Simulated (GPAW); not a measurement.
# CdTe (F-43m): changed settings of a GW run in GPAW

What do changed inputs do to GW on CdTe (F-43m)?

Method: LDA and many-body steps on it, plane waves, in GPAW 26.7.0.

The database entry behind the starting cell differs from later determinations by our own check (an axis about 1.1 % short against later determinations), so it need not match the best structure at ambient conditions.

### Step 1. The structure

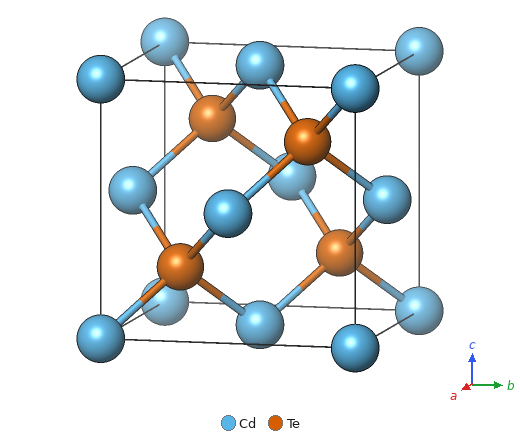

The starting structure, seen slightly off an axis (cadmium blue, tellurium orange). This picture shows the conventional cell, with its axes. Bonds to atoms that aren't drawn are left out. Some periodic images of atoms are drawn too.

Structure file:

```
Cd Te
1.0
     0.00000    3.20500    3.20500
     3.20500    0.00000    3.20500
     3.20500    3.20500    0.00000
Cd Te
1 1
Direct
  0.00000 0.00000 0.00000
  0.25000 0.25000 0.25000
```

The cell and positions come from the Crystallography Open Database and are kept as given unless a step says otherwise. Spin-orbit coupling is left out unless a step names it.

### Step 2. Base

This step: GPAW 26.7.0; G0W0 on LDA, plane waves, PAW.

G0W0 replaces the xc potential by the self-energy, built once from these orbitals. Only a window of levels is corrected, while the sums run over the empty bands that the input names.

run.py reads:

```python
import json
import numpy as np
from gpaw.mpi import world
from gpaw.response.g0w0 import G0W0

gw = G0W0('full.gpw',
    filename='gw',
    kpts=[0],
    bands=(7, 11),
    ecut=100,
    nbands=149,
    integrate_gamma='WS',
    mpa={'npoles': 4, 'wrange': [0, 40], 'varpi': 20.0, 'eta0': 0.01, 'eta_rest': 1.0, 'alpha': 1})
gw.calculate()
res = {mode: {k: v for k, v in r.items() if k != 'sigma_eskwn'}
       for mode, r in gw.all_results.items()}

if world.rank == 0:
    with open('result.json', 'w') as f:
        json.dump(res, f, default=lambda x: x.tolist())
```

The run is started by

```console
mpirun -n 4 gpaw python run.py
```

Numbers of over 12 decimals in the logs are rounded to 6 here.

The log of the run:

```text
Using integrator: PointIntegrator
FrequencyGridDescriptor(from 0.000+0.010j to 40.000+20.000j eV, 8 points)
Nonperiodic BCs:  [False False False]
Using integrator: PointIntegrator
FrequencyGridDescriptor(from 0.000+0.010j to 40.000+20.000j eV, 8 points)
Nonperiodic BCs:  [False False False]
  ___  _ _ _
 |   || | | |
 | | || | | |
 |__ ||_____|
 |___|

BZ k-points: Symmetries present (total): 24

  [... matrices ...]
64 k-points: 4 x 4 x 4 Monkhorst-Pack grid + [1/8,1/8,1/8]
8 k-points in the irreducible part of the Brillouin zone
       k-points in crystal coordinates                weights
   0:     0.00000000    0.00000000    0.00000000          1/64
   1:     0.25000000    0.25000000    0.00000000          6/64
   2:     0.25000000    0.25000000    0.25000000          8/64
   3:     0.50000000    0.25000000   -0.25000000          6/64
   4:     0.50000000    0.25000000    0.25000000         12/64
   5:     0.50000000    0.50000000    0.00000000          3/64
   6:     0.50000000    0.50000000    0.25000000         24/64
   7:     0.50000000    0.50000000    0.50000000          4/64

Distributing spins, k-points and bands (1 x 1 x 4) over 4 processes
Number of blocks: 1

Quasi particle states:
k-points (IBZ indices): [0]
Band range: (7, 11)
  [... matrices ...]
Computational parameters:
Plane wave cut-off: 100 eV
Number of bands: 149
Coulomb cutoff: None
Broadening: 0.1 eV

fxc modes: GW
Kernel: RPA
Using multipole approximation:
  Number of poles: 4
  Energy range: Re(E[-1]) = 1.470 Hartree
  Imaginary range: Im(E[-1]) = 0.735 Hartree
  Imaginary shift: Im(E[1]) = 0.037 Hartree
  Imaginary Origin shift: Im(E[0])= 0.000 Hartree
Summing all q:

Calculating screened Coulomb potential
No Coulomb truncation
FrequencyGridDescriptor(from 0.000+0.010j to 40.000+20.000j eV, 8 points)
Removing empty qpoint cache files...

Calculating chi0 body with:
    Ground state adapter containing:
    Number of spins: 1
    Number of kpoints: 64
    Number of irreducible kpoints: 8
    Number of completely occupied states: 9
    Number of partially occupied states: 9
    Occupied states memory: 1.8984375 M / cpu

    Linear response parametrization:
    q_c: [0.0, 0.0, 0.0]
    Number of frequency points: 8
    Planewave cutoff: 100.0
    Number of bands: 149
    Number of planewaves: 169
    Broadening (eta): 1e-06
    comm.size: 4
    kncomm.size: 4
    blockcomm.size: 1

    Memory estimate of potentially large arrays:
        chi0_wGG: 3.486450 M / cpu
Integrating chi0 body.

Symmetries of q_c:
    Direct symmetries (Uq -> q): 24
    Indirect symmetries (TUq -> q): 24
In total 48 allowed symmetries.

  [... matrices ...]
8 groups of equivalent kpoints. 87.5% reduction.

Integral kind: response function
Integrating chi0 head and wings.

Symmetries of q_c:
    Direct symmetries (Uq -> q): 24
    Indirect symmetries (TUq -> q): 24
In total 48 allowed symmetries.

  [... matrices ...]
8 groups of equivalent kpoints. 87.5% reduction.

Integral kind: response function wings

Calculating chi0 body with:
    Ground state adapter containing:
    Number of spins: 1
    Number of kpoints: 64
    Number of irreducible kpoints: 8
    Number of completely occupied states: 9
    Number of partially occupied states: 9
    Occupied states memory: 1.8984375 M / cpu

    Linear response parametrization:
[... the further q-points ...]

Results:
f:      Occupation numbers
eps:     KS-eigenvalues [eV]
vxc:     KS vxc [eV]
exx:     Exact exchange [eV]
sigma:   Self-energies [eV]
dsigma:  Self-energy derivatives
Z:       Renormalization factors
qp:      QP-energies [eV]

k-point 0 (0): (0.000, 0.000, 0.000)                GW
band       f     eps     vxc     exx   sigma  dsigma       Z      qp
                                                                   GW
   7   1.000   3.777 -16.571 -18.178   1.377  -0.288   0.776   3.600
   8   1.000   3.777 -16.571 -18.178   1.377  -0.288   0.776   3.600
   9   0.000   4.385 -13.972  -9.625  -3.380  -0.256   0.796   5.155
  10   0.000   8.267 -11.406  -6.804  -4.037  -0.280   0.781   8.709
```

Run time: 42 s. Hardware: 4 MPI ranks of Arm Neoverse V2, shared host; peak memory 1.3 GiB.

This step gave:

```
G0W0 gap on the points computed              : 1.555 eV
least direct G0W0 gap on the computed points : 1.555 eV
Z at the valence top                         : 0.7765
Z at the conduction bottom                   : 0.7959
starting gap on the mesh                     : 0.6080 eV
k of the valence top                         : 0, 0, 0
k of the conduction bottom                   : 0, 0, 0
```

The gap on the mesh goes from 0.61 eV to 1.55 eV, a correction of +0.95 eV.

### Step 3. Number of poles

Changes to run.py since step 2:

```diff
@@ -12,3 +12,3 @@
     integrate_gamma='WS',
-    mpa={'npoles': 4, 'wrange': [0, 40], 'varpi': 20.0, 'eta0': 0.01, 'eta_rest': 1.0, 'alpha': 1})
+    mpa={'npoles': 8, 'wrange': [0, 60], 'varpi': 20.0, 'eta0': 0.01, 'eta_rest': 1.0, 'alpha': 1})
 gw.calculate()
```

The run is started by

```console
mpirun -n 4 gpaw python run.py
```

The log of the run:

```text
Using integrator: PointIntegrator
FrequencyGridDescriptor(from 0.000+0.010j to 60.000+20.000j eV, 16 points)
Nonperiodic BCs:  [False False False]
Using integrator: PointIntegrator
FrequencyGridDescriptor(from 0.000+0.010j to 60.000+20.000j eV, 16 points)
Nonperiodic BCs:  [False False False]
  ___  _ _ _
 |   || | | |
 | | || | | |
 |__ ||_____|
 |___|

BZ k-points: Symmetries present (total): 24

  [... matrices ...]
64 k-points: 4 x 4 x 4 Monkhorst-Pack grid + [1/8,1/8,1/8]
8 k-points in the irreducible part of the Brillouin zone
       k-points in crystal coordinates                weights
   0:     0.00000000    0.00000000    0.00000000          1/64
   1:     0.25000000    0.25000000    0.00000000          6/64
   2:     0.25000000    0.25000000    0.25000000          8/64
[...]
6:     0.50000000    0.50000000    0.25000000         24/64
   7:     0.50000000    0.50000000    0.50000000          4/64

Distributing spins, k-points and bands (1 x 1 x 4) over 4 processes
Number of blocks: 1

Quasi particle states:
k-points (IBZ indices): [0]
Band range: (7, 11)
  [... matrices ...]
Computational parameters:
Plane wave cut-off: 100 eV
Number of bands: 149
Coulomb cutoff: None
Broadening: 0.1 eV

fxc modes: GW
Kernel: RPA
Using multipole approximation:
  Number of poles: 8
  Energy range: Re(E[-1]) = 2.205 Hartree
  Imaginary range: Im(E[-1]) = 0.735 Hartree
  Imaginary shift: Im(E[1]) = 0.037 Hartree
  Imaginary Origin shift: Im(E[0])= 0.000 Hartree
Summing all q:

Calculating screened Coulomb potential
No Coulomb truncation
FrequencyGridDescriptor(from 0.000+0.010j to 60.000+20.000j eV, 16 points)
Removing empty qpoint cache files...

Calculating chi0 body with:
    Ground state adapter containing:
    Number of spins: 1
    Number of kpoints: 64
    Number of irreducible kpoints: 8
    Number of completely occupied states: 9
    Number of partially occupied states: 9
    Occupied states memory: 1.8984375 M / cpu

    Linear response parametrization:
    q_c: [0.0, 0.0, 0.0]
    Number of frequency points: 16
    Planewave cutoff: 100.0
    Number of bands: 149
    Number of planewaves: 169
    Broadening (eta): 1e-06
    comm.size: 4
    kncomm.size: 4
    blockcomm.size: 1

    Memory estimate of potentially large arrays:
        chi0_wGG: 6.972900390625 M / cpu
Integrating chi0 body.

Symmetries of q_c:
    Direct symmetries (Uq -> q): 24
    Indirect symmetries (TUq -> q): 24
In total 48 allowed symmetries.

  [... matrices ...]
8 groups of equivalent kpoints. 87.5% reduction.

Integral kind: response function
Integrating chi0 head and wings.

Symmetries of q_c:
    Direct symmetries (Uq -> q): 24
    Indirect symmetries (TUq -> q): 24
In total 48 allowed symmetries.

  [... matrices ...]
8 groups of equivalent kpoints. 87.5% reduction.

Integral kind: response function wings

Calculating chi0 body with:
    Ground state adapter containing:
    Number of spins: 1
    Number of kpoints: 64
    Number of irreducible kpoints: 8
    Number of completely occupied states: 9
    Number of partially occupied states: 9
    Occupied states memory: 1.8984375 M / cpu

    Linear response parametrization:
[... the further q-points ...]

Results:
f:      Occupation numbers
eps:     KS-eigenvalues [eV]
vxc:     KS vxc [eV]
exx:     Exact exchange [eV]
sigma:   Self-energies [eV]
dsigma:  Self-energy derivatives
Z:       Renormalization factors
qp:      QP-energies [eV]

k-point 0 (0): (0.000, 0.000, 0.000)                GW
band       f     eps     vxc     exx   sigma  dsigma       Z      qp
                                                                   GW
   7   1.000   3.777 -16.571 -18.178   1.395  -0.307   0.765   3.616
   8   1.000   3.777 -16.571 -18.178   1.395  -0.307   0.765   3.616
   9   0.000   4.385 -13.972  -9.625  -3.402  -0.272   0.786   5.128
  10   0.000   8.267 -11.406  -6.804  -4.028  -0.297   0.771   8.710
```

Elapsed: 65 s, on 4 MPI ranks; peak memory 1.6 GiB; 4.3 min of CPU time.

This step gave:

```
G0W0 gap on the points computed              : 1.512 eV
least direct G0W0 gap on the computed points : 1.512 eV
Z at the valence top                         : 0.7649
Z at the conduction bottom                   : 0.7859
starting gap on the mesh                     : 0.6080 eV
k of the valence top                         : 0, 0, 0
k of the conduction bottom                   : 0, 0, 0
```

Against G0W0 in GPAW (4×4×4 mesh, 149 bands, screening to 100 eV, multipole), the gap moves by −0.043 eV.

### Step 4. The runs together

Times are wall times on 4 MPI ranks of Arm Neoverse V2, shared host, good to a factor of about two.

```tsv
run	mesh	bands	screening cutoff (eV)	DFT gap (eV)	gap on the mesh (eV)	direct (eV)	time
base	4×4×4	149	100	0.608	1.555	1.555	42 s
number of poles	4×4×4	149	100	0.608	1.512	1.512	65 s
```

### Step 5. Summary of results

```
base            : 1.555 eV
number of poles : 1.512 eV
known limits    : not at the basis limit; no spin-orbit coupling; coarse k mesh
```

Number of poles: −0.043 eV against base. Bands and cutoff are finite, so the gap is not at the basis limit. The miss can reach some tenths of an eV and take either sign; the mesh is an error of its own. These stock PAW sets were not made for GW; the filled d or f shell of Te lies in the frozen core, which bears on start and correction. In the G0W0 runs levels were corrected at 1 k point alone, so a gap called «on the mesh» is the least over those, and an edge elsewhere would be missed. The 4×4×4 mesh is coarse for this cell, which bears on the long-range parts of exchange and screening. The many-body steps are scalar-relativistic: spin-orbit coupling is not in them.

[Paths, hosts, dates, memory and timing lines, banners, echoed tables and standing remarks are left out of the program output.]

[Logs are printed without paths, hosts, clocks, repeated set-up lines and the standing remarks that a program may print on its own settings, such as how far it seeks lower states.]

[Runs of the session that timed out or met a known fault of the program may be left out.]

[Hosts, paths, dates, database ids (printed as entryN), source tags and the programs' standing remarks are cut or masked in the printed files.]
